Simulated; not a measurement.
# Field-gradient calculation of ZnCu

- system: ZnCu (2 atoms in the cell)
- method: DFT, LDA, paw_fr, spin-orbit coupling

The structure derives from an entry of the Crystallography Open Database. Figures and captions count atoms from 1; the log counts them from 0 in places.

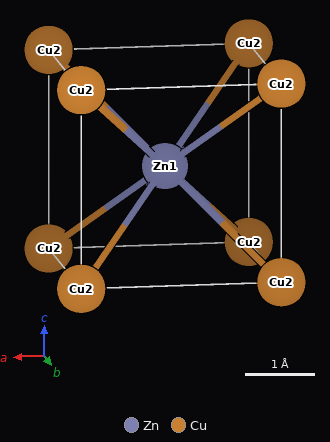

Fig. 1: The input geometry (ball-and-stick view of the cell of the calculation, seen at an oblique angle; atoms are numbered from 1 in the order of the input).

Input file
```yaml
crystal:
  lattice:
    - [2.945, 0.0, 0.0]
    - [0.0, 2.945, 0.0]
    - [0.0, 0.0, 2.945]
  atoms:
    - { symbol: Zn, position: [0.5, 0.5, 0.5] }
    - { symbol: Cu, position: [0.0, 0.0, 0.0] }
kpoints:
  mp_grid: { grid: [11, 11, 11] }
scf:
  occupations: { method: fermi_dirac, width: 0.05 }
hamiltonian:
  xc: lda
  pseudopotentials: { kind: paw_fr }
output:
  forces: true
  stress: true
  populations: true
  efg:
    quadrupole_moments_barn: { Zn: 0.122, Cu: -0.22 }
    contact_densities: true
magnetization:
  noncollinear: true
  spin_orbit: true
basis:
  ecutwfc: "500 eV"
```

Machine: 1 thread of Arm Neoverse V2, 112 GiB of memory available, shared host.

Launch command:
```bash
dft run input.yaml --threads 1 --pin off --max-ram 3072MiB --backend cpu --events-out ev --progress --plain --runs-dir out
```

What the program printed
```
Engine: dft, aarch64-unknown-linux-gnu
Pseudopotentials: kind: paw_fr
Pseudopotential: Zn, paw_fr, valence charge 12, recommended cutoff 420 eV (normal), Zn.paw#standard-fr
Pseudopotential: Cu, paw_fr, valence charge 19, recommended cutoff 420 eV (normal), Cu.paw#standard-fr
Functional definition: SPW92
  exchange = slater_x
  correlation = pw_c
non-collinear run that drives no moment, with spin-orbit: no starting moment large enough to seed its density (crystal.atoms[].spin), no starting occupations that ask for one, no magnetisation constraint and no magnetic field, so the semilocal B_xc is pinned to zero
Crystal: 2 atoms, lattice volume = 25.542 Å³
Basis set: ecut = 500 eV, 619 PW (Γ)
Bands: 40, of which v1, the nominal top of the filled ones, is band 31 counted from 1 (30 counted from 0)
Symmetry: 48 space group operations + 48 with time reversal
Magnetic group: BNS 221.93 (UNI 1595), of the structure as read, at distance tolerance 2.9e-5 Å
k-points: 56 of 1331
Projection manifold: j_resolved (fully-relativistic pseudo-atomic orbitals)
Non-local potential: Zn, projectors of the file, l = 0: 2, l = 1: 4, l = 2: 6, l = 3: 2
Non-local potential: Cu, projectors of the file, l = 0: 3, l = 1: 4, l = 2: 6, l = 3: 2
PAW form: soft (Blöchl's): semilocal exchange-correlation on the pseudo side does not see the compensation charge
PAW frozen core: Zn, regenerated for the run's functional, and the local potential with it (the file was generated under x = pbe(κ = 0.804, μ = 0.2195149727645171), c = pbe(β = 0.06672455060314922))
PAW frozen core: Cu, regenerated for the run's functional, and the local potential with it (the file was generated under x = pbe(κ = 0.804, μ = 0.2195149727645171), c = pbe(β = 0.06672455060314922))
PAW one-centre angular grid: Zn, 590 points (default); XC on 64 Gauss nodes
PAW one-centre angular grid: Cu, 590 points (default); XC on 64 Gauss nodes
Initial density: superposition of atomic densities (chi_scale 0.1, normalization cell, long waves kept (reshape's long-wave potential 0.00 eV rms))
Initial wavefunctions: pseudopotential atomic-orbital guess
Functional: x = slater, c = lda
SCF iter   1: F=—  HF=-9804.766582 eV  |F-HF|=—  |Δ(HF+E_count)|=         —  Δρ=2.97e-1  dr2=1.55e1  dr2_m=0.00e0 (ungated)  ethr=3.10e-3  |M|=0.00e0 ∫|m|=0.00e0 μB  |m|>n=0.0e0 m-floor=0.0e0 τ_xc=0.0e0  β_m=0.30  ⟨swp⟩=8.9  Hψ=6211  notcnv=0  defer=8
preconditioner: auto → none  [metal: Δε(μ)=0.087 eV  Ē_g=11.983 eV  σ=0.050 eV  W_gap=0.41  n_scr=6 (ndim 8)  ℏωp=35.2 eV  f_vac=0.000  D(μ)=0.64/eV (n_scr^D=0)  sad-step TF]
SCF iter   2: F=—  HF=-9803.054837 eV  |F-HF|=—  |Δ(HF+E_count)|=    1.71e0  Δρ=4.85e-2  dr2=2.49e-1  dr2_m=0.00e0 (ungated)  ethr=3.10e-3  |M|=0.00e0 ∫|m|=0.00e0 μB  |m|>n=0.0e0 m-floor=0.0e0 τ_xc=0.0e0  β_m=0.28  ⟨swp⟩=3.3  Hψ=2709  notcnv=0  defer=196
SCF iter   3: F=—  HF=-9802.668003 eV  |F-HF|=—  |Δ(HF+E_count)|=   3.87e-1  Δρ=2.60e-2  dr2=1.70e-1  dr2_m=0.00e0 (ungated)  ethr=8.05e-4  |M|=0.00e0 ∫|m|=0.00e0 μB  |m|>n=0.0e0 m-floor=0.0e0 τ_xc=0.0e0  β_m=0.43  ⟨swp⟩=2.7  Hψ=2452  notcnv=0  defer=196
SCF iter   4: F=—  HF=-9802.547750 eV  |F-HF|=—  |Δ(HF+E_count)|=   1.20e-1  Δρ=1.18e-2  dr2=2.31e-2  dr2_m=0.00e0 (ungated)  ethr=5.50e-4  |M|=0.00e0 ∫|m|=0.00e0 μB  |m|>n=0.0e0 m-floor=0.0e0 τ_xc=0.0e0  β_m=0.39  ⟨swp⟩=2.6  Hψ=1729  notcnv=0  defer=196
SCF iter   5: F=—  HF=-9802.542788 eV  |F-HF|=—  |Δ(HF+E_count)|=   4.96e-3  Δρ=7.20e-3  dr2=4.89e-3  dr2_m=0.00e0 (ungated)  ethr=7.44e-5  |M|=0.00e0 ∫|m|=0.00e0 μB  |m|>n=0.0e0 m-floor=0.0e0 τ_xc=0.0e0  β_m=0.63  ⟨swp⟩=2.1  Hψ=2024  notcnv=0  defer=196
SCF iter   6: F=—  HF=-9802.550843 eV  |F-HF|=—  |Δ(HF+E_count)|=   8.06e-3  Δρ=6.46e-3  dr2=7.45e-3  dr2_m=0.00e0 (ungated)  ethr=1.58e-5  |M|=0.00e0 ∫|m|=0.00e0 μB  |m|>n=0.0e0 m-floor=0.0e0 τ_xc=0.0e0  β_m=0.54  ⟨swp⟩=2.0  Hψ=2045  notcnv=0  defer=196
SCF iter   7: F=—  HF=-9802.549727 eV  |F-HF|=—  |Δ(HF+E_count)|=   1.12e-3  Δρ=1.54e-3  dr2=4.66e-4  dr2_m=0.00e0 (ungated)  ethr=1.58e-5  |M|=0.00e0 ∫|m|=0.00e0 μB  |m|>n=0.0e0 m-floor=0.0e0 τ_xc=0.0e0  β_m=0.77  ⟨swp⟩=1.8  Hψ=1264  notcnv=0  defer=196
SCF iter   8: F=—  HF=-9802.549643 eV  |F-HF|=—  |Δ(HF+E_count)|=   8.37e-5  Δρ=3.70e-4  dr2=2.60e-5  dr2_m=0.00e0 (ungated)  ethr=1.50e-6  |M|=0.00e0 ∫|m|=0.00e0 μB  |m|>n=0.0e0 m-floor=0.0e0 τ_xc=0.0e0  β_m=0.86  ⟨swp⟩=2.0  Hψ=1358  notcnv=0  defer=196
SCF iter   9: F=—  HF=-9802.549639 eV  |F-HF|=—  |Δ(HF+E_count)|=   4.02e-6  Δρ=8.23e-5  dr2=1.28e-6  dr2_m=0.00e0 (ungated)  ethr=8.39e-8  |M|=0.00e0 ∫|m|=0.00e0 μB  |m|>n=0.0e0 m-floor=0.0e0 τ_xc=0.0e0  β_m=0.93  ⟨swp⟩=2.0  Hψ=1328  notcnv=0  defer=196
SCF iter  10: F=-9802.549639 eV  HF=-9802.549639 eV  |F-HF|=4.63e-9  |Δ(HF+E_count)|=   2.10e-7  Δρ=5.60e-6  dr2=5.68e-9  dr2_m=0.00e0 (ungated)  ethr=3.23e-10  |M|=0.00e0 ∫|m|=0.00e0 μB  |m|>n=0.0e0 m-floor=0.0e0 τ_xc=0.0e0  ⟨swp⟩=8.3  Hψ=5649  notcnv=0
SCF 1 converged in 10 iterations: F = -9802.549639 eV  dr2 = 5.68e-9
  greatest PAW one-centre occupation: 1.000 electrons in one spin orbital (limit 2), on the Cu atom at site 1 (counted from 0), in its partial waves of l = 0
```

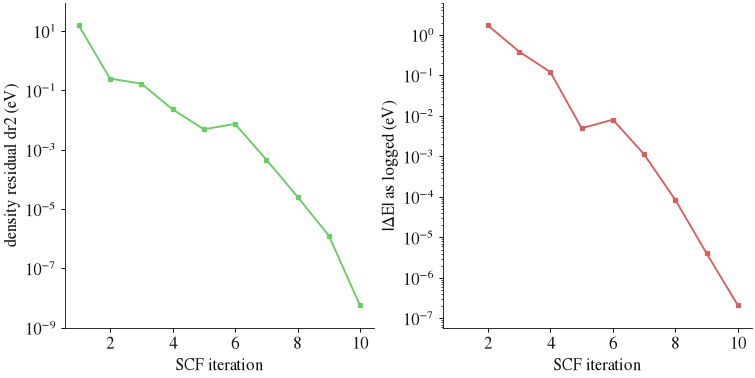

Fig. 2: Convergence of the self-consistent field: density residual dr2 and size of the energy change against the SCF iteration. The residual falls almost steadily, with no more than small rises.

```
SCF converged after 10 iterations
Magnetization: |M| = 0.0000 μB,  M = (+0.0000, +0.0000, +0.0000) μB
Absolute magnetization: 0.0000 μB (∫|m|)
  site 0: m = (+0.0000, +0.0000, +0.0000) μB, |m| = 0.0000 μB  (R = 1.05 Å)
  site 1: m = (+0.0000, +0.0000, +0.0000) μB, |m| = 0.0000 μB  (R = 1.05 Å)
Free energy (F): -9802.549639 eV
Harris-Foulkes:  -9802.549639 eV  (|F-HF|=4.63e-9)
Internal energy: -9802.545531 eV  (E = F + TS)
E sigma→0 (E₀):  -9802.547585 eV
Entropy (-TS):   -0.004107 eV (-2.054 meV/atom)
Fermi energy:    14.006129 eV
--- Per-component energies (eV) ---
  E_band       = -328.297847
  E_kinetic    = 432.625886
  E_local      = -5798.110962  (includes V_loc(G=0)·N_el)
  E_nonlocal   = 1008.138961
  E_hartree    = 2523.195640
  E_xc         = -225.570391
  E_vxc        = -170.249861  (∫ρ·V_xc dr)
  E_paw        = -3347.891276  (= ΣΔE_a)
  E_vpaw       = -847.099317  (= ΣTr[D̂ρ^β])
  E_aug_tail   = 0.000076  (compensation charges beyond the density's cutoff)
  E_ewald      = -4396.947710
  E_core_change = 2.014245  (= ΣΔE_core)
  E_smearing   = -0.004107  (= −TS)
  E_closure    = -0.000000  (closes the sum)
  Σ components = -9802.549639   (vs F -9802.549639, Δ=0.00e0)
--- Forces (eV/Å), atoms counted from 1 ---
  atom   1  Zn     0.00000000    -0.00000000     0.00000000
  atom   2  Cu    -0.00000000     0.00000000    -0.00000000
  max |Σ_I F_I| component: 3.16e-30 eV/Å
--- Stress (GPa, compression-positive) ---
      -10.067188       0.000000      -0.000000
        0.000000     -10.067188       0.000000
        0.000000       0.000000     -10.067188
  P = ⅓ Tr σ = -10.0672 GPa (-100.672 kbar)
--- PAW observables at the nuclei: V_zz in 10²¹ V/m², potentials from the cell's mean, atoms counted from 1 ---
  atom   1  Zn V_zz =    +0.000000   η = 0.0000   by run symmetry: forbidden   C_q = +0.0000 MHz
            electrostatic potential = -3949.094271 V   contact ρ = 165851.927717 e/Å³
  atom   2  Cu V_zz =    -0.000000   η = 0.0000   by run symmetry: forbidden   C_q = +0.0000 MHz
            electrostatic potential = -3760.606448 V   contact ρ = 146862.549098 e/Å³
--- Band table (eV; the first three rows and the last of 56) ---
  k-point 0: bands = ["-98.0837", "-98.0837", "-57.6681", "-57.6681", "-55.0563", "-55.0563", "-55.0563", "-55.0563", "3.7121", "3.7121", "6.1677", "6.1677", "6.1677", "6.1677", "6.8619", "6.8619", "6.8619", "6.8619", "7.0406", "7.0406", "10.4800", "10.4800", "10.4800", "10.4800", "11.2976", "11.2976", "11.2976", "11.2976", "11.4595", "11.4595", "20.0206", "20.0206", "20.3004", "20.3004", "20.3004", "20.3004", "25.4461", "25.4461", "25.4461", "25.4461"]
  k-point 1: bands = ["-98.0836", "-98.0836", "-57.6684", "-57.6684", "-55.0569", "-55.0569", "-55.0563", "-55.0563", "3.8617", "3.8617", "6.1835", "6.1835", "6.1971", "6.1971", "6.8518", "6.8518", "6.8630", "6.8630", "7.0346", "7.0346", "10.4703", "10.4703", "10.4925", "10.4925", "11.2482", "11.2482", "11.2745", "11.2745", "11.4258", "11.4258", "18.9042", "18.9042", "20.3497", "20.3497", "20.5288", "20.5288", "25.5239", "25.5239", "25.8607", "25.8607"]
  k-point 2: bands = ["-98.0835", "-98.0835", "-57.6689", "-57.6689", "-55.0584", "-55.0584", "-55.0561", "-55.0561", "4.3019", "4.3019", "6.2261", "6.2261", "6.2801", "6.2801", "6.8275", "6.8275", "6.8612", "6.8612", "7.0239", "7.0239", "10.4436", "10.4436", "10.5107", "10.5107", "11.1224", "11.1224", "11.1871", "11.1871", "11.3673", "11.3673", "16.6537", "16.6537", "21.0011", "21.0011", "21.1889", "21.1889", "25.7613", "25.7613", "26.1050", "26.1050"]
  k-point 55: bands = ["-98.0821", "-98.0821", "-57.6755", "-57.6755", "-55.0652", "-55.0652", "-55.0652", "-55.0652", "6.2238", "6.2238", "6.2352", "6.2352", "6.4477", "6.4477", "7.2066", "7.2066", "7.2084", "7.2084", "9.6935", "9.6935", "9.7718", "9.7718", "9.8594", "9.8594", "11.5817", "11.5817", "11.5875", "11.5875", "16.3600", "16.3600", "17.7313", "17.7313", "17.7937", "17.7937", "17.8709", "17.8709", "19.4465", "19.4465", "19.5323", "19.5323"]
--- Löwdin populations: 2 sites ---
  site symbol       q [e]
     0     Zn     11.2224
     1     Cu     19.0789
  spilling = 0.022540 (of n_electrons = 31.000000)
```

File populations.tsv
```
# site	symbol	l	j	q
# orbitals = lowdin
# n_electrons = 31.000000
# spilling = 0.022540
0	Zn	0_4S	0.5	1.255716
0	Zn	2_3D	1.5	3.987693
0	Zn	2_3D	2.5	5.978970
1	Cu	0_3S	0.5	1.998521
1	Cu	0_4S	0.5	1.253279
1	Cu	1_3P	0.5	1.999844
1	Cu	1_3P	1.5	3.999658
1	Cu	2_3D	1.5	3.938318
1	Cu	2_3D	2.5	5.889260
```

Results in brief

- outcome: converged
- space group (tolerance 0.01 Å): Pm-3m (221)
- electrons treated: 31
- free energy: −9802.5496 eV
- Fermi energy: 14.006 eV
- net moment of the cell: 0.00 μB
- integrated absolute moment: 0.00 μB
- pressure: −10.07 GPa
- field gradient V_zz (10²¹ V/m²): zero at all sites
- largest force (length of the vector): under 0.001 eV/Å
- wall time: 22 s
- peak memory: 0.61 GiB

Remarks

Settings chosen away from the usual ones: hamiltonian.xc = "lda", hamiltonian.pseudopotentials = {"kind": "paw_fr"}, magnetization = {"noncollinear": true, "spin_orbit": true}, basis.ecutwfc = "500 eV". The cell is under a tension of 10.1 GPa at this level, so it is not at its equilibrium volume.
